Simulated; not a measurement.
# Li_Si (0) in a 108-atom cell of SiC (P6_3mc), part 2 of 2

One charge state (0) of a substitutional impurity in SiC (P6_3mc), run in a cell of 108 host atoms with 1 Si taken out and 1 Li put in.

Plane-wave PAW DFT, r2SCAN; relaxation and single points of a defect supercell.

So far: Starting point; Relaxation, r2SCAN.

### 3. Single point on the relaxed structure

Level of this step: plane-wave PAW DFT, r2SCAN; single point of a neutral defect supercell on the structure relaxed with r2SCAN; PAW set soft_1.

Defect states can disperse in a cell of this size, so the energy is taken again at a 2×2×2 shifted mesh, on the relaxed structure. This run also reports how far each state near the gap is spread, and the spin density at the nuclei.

The sampling is now a 2×2×2 shifted mesh.

Contents of q0_M3.point/input.yaml:

```yaml
crystal:
  checkpoint: "../q0_M3.relax.run"
  host: checkpoint
basis:
  ecutwfc: 500
  xc_grid: 2
hamiltonian:
  xc: r2scan
  pseudopotentials: { kind: paw, paw: { folder: soft_1 } }
kpoints:
  mp_grid: { grid: [2, 2, 2], shift: [0.5, 0.5, 0.5] }
magnetization:
  spin_polarized: true
  initial_magnetization: 3
  spin_locking: { lock_magnetization: hard }
scf:
  occupations: { method: fermi_dirac, width: 0.01 }
  max_iter: 60
output:
  forces: true
  eigenvalues: true
  charged_corrections:
    epsilon: [7.09, 7.09, 7.35]
    static_epsilon: [10.43, 10.43, 10.95]
    defect_position: [0.666667, 0.666667, 0.499722]
  eigenstates: { localisation: true }
  populations: true
  efg: {}
checkpoint:
  read: "../q0_M3.relax.run"
  write: "../q0_M3.point.run"
  compress: false
  write_wavefunctions: false
  write_every: 100000
```

The run is started by

```sh
> dft run input.yaml --threads 4 --pin off --max-ram 15073MiB --backend cpu --events-out ev --progress --plain --runs-dir out
```

Numbers of over 12 decimals in the logs are rounded to 6 here.

The program printed:

```text
[...]
crystal.checkpoint: the structure is that of <dir>, a `relax` run, at its step 8: its result, under r2scan at a charge of 0 e; 108 atoms read, 0 with a starting moment; crystal.structure_sha256 for this input is
[...]
Crystal: 108 atoms, lattice volume = 1116.095 Å³
Basis set: ecut = 500 eV, 28399 PW (Γ), exchange–correlation on 144×144×240 points (8 copies of the dense FFT grid, shifted against one another)
Bands: 325, of which v1, the nominal top of the filled ones, is band 216 counted from 1 (215 counted from 0)
Symmetry: 1 space group operations
[...]
k-points: 4 of 8 (time reversal used)
[...]
Stability of the state it starts from, as read at its close in the collinear treatment: not read, because the mixer in use, unlike msr1, does not test its closes by its own steps (another_mixer); its run was given moments
Starting moments: Σ|m| = 3 μB on 108 of 108 sites; this step starts from the density that it was given
[...]
SCF iter  11: F=-47692.519363 eV  HF=-47692.519363 eV  |F-HF|=2.87e-9  |Δ(HF+E_count)|=   5.02e-8  Δρ=1.02e-6 (↑8.62e-7 ↓1.02e-6)  dr2=3.42e-8  dr2_τ=2.85e-10  dr2_m=1.60e-9  M=3.000 μB ∫|m|=3.362 μB  ethr=2.32e-11  ⟨swp⟩=9.4  Hψ=9437  notcnv=0
SCF 1 converged in 11 iterations: F = -47692.519363 eV  dr2 = 3.42e-8
[...]
this state was not tested for a lower state beside it, because the mixer in use, unlike msr1, does not test its closes by its own steps (another_mixer; see scf.mixing.algorithm and scf.lower_state_search)
SCF converged after 11 iterations
Magnetization: 3.0000 μB (217.0000 up, 214.0000 down)
Absolute magnetization: 3.3692 μB (∫|ρ↑−ρ↓|, with the PAW one-centre terms)
[...]
Per-site moments (μB) at R_I (Å): [(-1.1139348891118571e-5, 0.776349), (-0.00058769, 0.775741), (-0.0010616, 0.776641), [... 105 left out ...]
Free energy (F): -47692.519363 eV
[...]
Internal energy: -47692.519363 eV  (E = F + TS)
E sigma→0 (E₀):  -47692.519363 eV
Fermi energy:    9.578742 (↑ 10.619403, ↓ 9.520317) eV
[...]
--- Forces (eV/Å), atoms counted from 1 ---
  atom   1  Si     0.04233875    -0.02777451     0.03956568
  atom   2  Si    -0.04654409     0.02354340     0.02253176
  [... 26 atoms left out ...]
  atom  29  Si     0.01819114     0.06749453     0.08679849
  [... 29 atoms left out ...]
  atom  59  C      0.04663821     0.00623350     0.00020407
  [... 3 atoms left out ...]
  atom  63  Si     0.07214060    -0.03288948     0.15527747
  [... 1 atom left out ...]
  atom  65  Si    -0.02441348    -0.07130547     0.00778737
  [... 5 atoms left out ...]
  atom  71  C     -0.21658398     0.12046649     0.01061154
  [... 5 atoms left out ...]
  atom  77  Si     0.04882332     0.06390641     0.01613725
  [... 11 atoms left out ...]
  atom  89  Si    -0.00540197    -0.06203003     0.06900207
  [... 11 atoms left out ...]
  atom 101  Li    -0.02963039     0.01240651    -0.01684482
  [... 2 atoms left out ...]
  atom 104  C      0.09182893    -0.06480737    -0.14150929
  [... 2 atoms left out ...]
  atom 107  C     -0.00411704    -0.06310960    -0.00154946
  [... 1 atom left out ...]
  max |Σ_I F_I| component: 7.99e-2 eV/Å
--- PAW observables at the nuclei: V_zz in 10²¹ V/m², potentials from the cell's mean, atoms counted from 1 ---
  [... 56 lines on atoms farther from the defect left out ...]
  atom  29  Si V_zz =    -1.057486   η = 0.7972   by run symmetry: allowed
            electrostatic potential = -1361.444161 V   contact ρ = 12850.724433 e/Å³   contact ρ_s (e/Å³): all electrons -0.201019, valence -0.187748
  [... 58 lines on atoms farther from the defect left out ...]
  atom  59  C  V_zz =    +2.371422   η = 0.0273   by run symmetry: allowed
[...]
atom  63  Si V_zz =    -1.169618   η = 0.1559   by run symmetry: allowed
[...]
atom  65  Si V_zz =    -1.406585   η = 0.4376   by run symmetry: allowed
[...]
atom  71  C  V_zz =    +1.521530   η = 0.0513   by run symmetry: allowed
[...]
atom  77  Si V_zz =    -1.400487   η = 0.4509   by run symmetry: allowed
[...]
atom  89  Si V_zz =    -1.089691   η = 0.7435   by run symmetry: allowed
[...]
atom 101  Li V_zz =    +0.042493   η = 0.5863   by run symmetry: allowed
[...]
atom 104  C  V_zz =    +2.943715   η = 0.0096   by run symmetry: allowed
[...]
atom 107  C  V_zz =    +2.443560   η = 0.0240   by run symmetry: allowed
[...]
--- Band table (eV; the first three rows and the last of 8) ---
[...]
[... further k-points left out ...]
--- Löwdin populations: 108 sites ---
  site symbol       q [e]    m [muB]
     0     Si      2.9325    -0.0001
     1     Si      2.9315    -0.0015
  [... 26 atoms left out ...]
    28     Si      2.9521    -0.0252
  [... 29 atoms left out ...]
    58      C      4.9133     0.6253
  [... 3 atoms left out ...]
    62     Si      2.9502    -0.0179
  [... 1 atom left out ...]
    64     Si      2.9508    -0.0184
  [... 5 atoms left out ...]
    70      C      4.9634     0.5021
  [... 5 atoms left out ...]
    76     Si      2.9510    -0.0185
  [... 11 atoms left out ...]
    88     Si      2.9521    -0.0247
  [... 11 atoms left out ...]
   100     Li      2.2863     0.0041
  [... 2 atoms left out ...]
   103      C      4.8841     0.6803
  [... 2 atoms left out ...]
   106      C      4.9077     0.6391
  [... 1 atom left out ...]
  spilling = 0.010231 (of n_electrons = 431.000000)
```

Wall time 8.2 min (4 threads of Arm Neoverse V1, shared host); peak memory 9.2 GiB; 32 min of CPU time.

In the SCF lines HF is the Harris–Foulkes energy and dr2 the Hartree energy of the density residual, in eV; the loop may stop once dr2 is under the threshold and the program's other checks hold. Hψ counts applications of the Hamiltonian.

Under r2SCAN at a 2×2×2 shifted mesh the largest force component on this structure is 0.22 eV/Å, so it isn't at rest in these settings.

From eigenstates.tsv, first k-point; energies on the run's zero. The participation number counts the atoms that a state is spread over, of 108; bands count from 0.

```tsv
spin	band	energy (eV)	occupation	participation	largest share on	share
down	208	8.608	1.00	71.6	C59	0.03
down	209	8.691	1.00	75.5	C7	0.03
down	210	8.734	1.00	77.2	C92	0.03
down	211	8.801	1.00	78.0	C71	0.02
down	212	8.928	1.00	78.4	C19	0.02
down	213	9.193	1.00	19.7	C71	0.14
down	214	9.848	0.00	10.8	C107	0.19
down	215	10.291	0.00	8.4	C104	0.30
down	216	10.354	0.00	9.5	C71	0.21
down	217	12.168	0.00	83.4	Si76	0.02
down	218	12.205	0.00	88.4	Si4	0.02
up	211	8.628	1.00	65.5	C8	0.03
up	212	8.764	1.00	65.1	C71	0.04
up	213	8.809	1.00	73.2	C43	0.03
up	214	8.879	1.00	48.6	C107	0.08
up	215	9.030	1.00	40.2	C59	0.09
up	216	9.182	1.00	14.8	C71	0.21
up	217	12.147	0.00	85.5	Si64	0.02
up	218	12.172	0.00	91.3	Si4	0.02
up	219	12.461	0.00	90.6	Si87	0.02
up	220	12.489	0.00	80.9	Si15	0.03
up	221	12.726	0.00	103.1	Si4	0.01
```

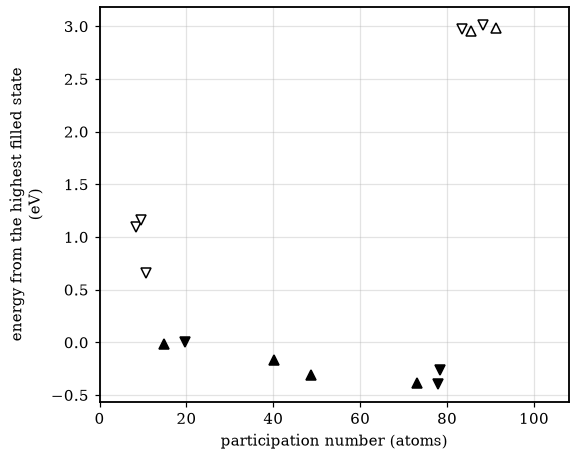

States next to the filling edge at the first k-point: energy against spread. Filled marks are occupied, open marks empty; triangles up and down are the spins.

Under r2SCAN at the first k-point of a 2×2×2 shifted mesh, the highest filled state is spin down, spread over 20 of 108 atoms, and the lowest empty one, 0.65 eV above it, is spin down, spread over 11 of 108 atoms.

Löwdin populations of the atoms near the centre, and their excess over far atoms of the same element, which can also hold differences between inequivalent host sites (the log counts sites from 0):

```tsv
atom	distance from the centre (Å)	electrons	excess
Li101	0.05	2.286	-
C71	2.02	4.963	-0.014
C59	2.08	4.913	-0.064
C104	2.09	4.884	-0.093
C107	2.09	4.908	-0.069
Si65	3.07	2.951	0.010
Si77	3.07	2.951	0.010
Si89	3.08	2.952	0.011
```

The largest moments in the atoms' spheres: C104 0.35, C107 0.33, C59 0.33, C71 0.27, Li101 0.08, C47 0.07 μB.

Contact couplings A = (2/3) μ0 ge μB gN μN ρs / (2S h), for each element's most abundant magnetic isotope:

```tsv
atom	isotope	distance from the centre (Å)	contact spin density (e/Å³)	A (MHz)
C104	13C	2.09	0.552	30.7
C71	13C	2.02	0.522	29.0
C107	13C	2.09	0.517	28.7
C59	13C	2.08	0.516	28.7
Li101	7Li	0.05	0.127	10.9
Si62	29Si	3.10	-0.219	9.6
Si98	29Si	3.09	-0.213	9.3
Si50	29Si	3.09	-0.212	9.3
Si99	29Si	3.10	-0.203	8.9
Si29	29Si	3.08	-0.201	8.8
```

From the caveats of place-levels on the r2SCAN run of this state at a 2×2×2 shifted mesh, each cut to its opening words:

- charge 0 (3 μB): flagged: stability check not made

### 4. What came out

- charge: 0
- total moment: 3.00 μB, locked in the input
- energy gained in the first finished relaxation of this state as set up: 3.94 eV, from the randomly displaced start
- largest displacement from the ideal sites: 0.21 Å
- neighbours of Li101: C 2.07, C 2.07, C 2.07, C 2.09, Si 3.04, Si 3.04, Si 3.08, Si 3.08, Si 3.08, Si 3.09, Si 3.09, Si 3.09 Å
- move of Li101 off its site: 0.05 Å
- highest filled state at the first k-point: spin down, spread over 20 of 108 atoms
- lowest empty state at the first k-point: 0.65 eV above it, spin down, spread over 11 of 108 atoms
- largest moment in an atom's sphere: 0.35 μB on C104; 2 others come within a tenth of that

**Reading.** At charge 0 the cell relaxes by 3.94 eV from its start (a figure that depends in part on that start) in its first finished relaxation; after the last one (r2SCAN) atoms stand up to 0.21 Å from the ideal sites; at the first k-point the highest filled state is spread over 20 of 108 atoms and the lowest empty one lies 0.65 eV above it. place-levels (r2SCAN) holds charge 0 at 3 μB (lowest) and 1 μB (0.07 eV over the lowest), and puts (+1/0) at -0.02 eV and (0/−1) at 0.80 eV above the valence top, with a gap of 2.37 eV. The energy fell by 3.938 eV from the randomly displaced start; against the sites as typed, C107 ends farthest off, by 0.21 Å, once the mean shift is taken out. Keep in mind: r2SCAN makes the gap too small and tends to spread out bound carriers; force components of up to 0.22 eV/Å remain in a run at the final settings.

[Logs are printed without paths, hosts, clocks, repeated set-up lines and the standing remarks that a program may print on its own settings, such as how far it seeks lower states.]

[Hosts, paths, dates, database ids (printed as entryN), source tags and the programs' standing remarks are cut or masked in the printed files.]

[A defect's name tells the site on which it was built; relaxed atoms can leave that site.]

[For some hosts the program warned that the k-mesh of the response run may be too coarse for force constants and the static dielectric constant; such warnings are not shown here.]
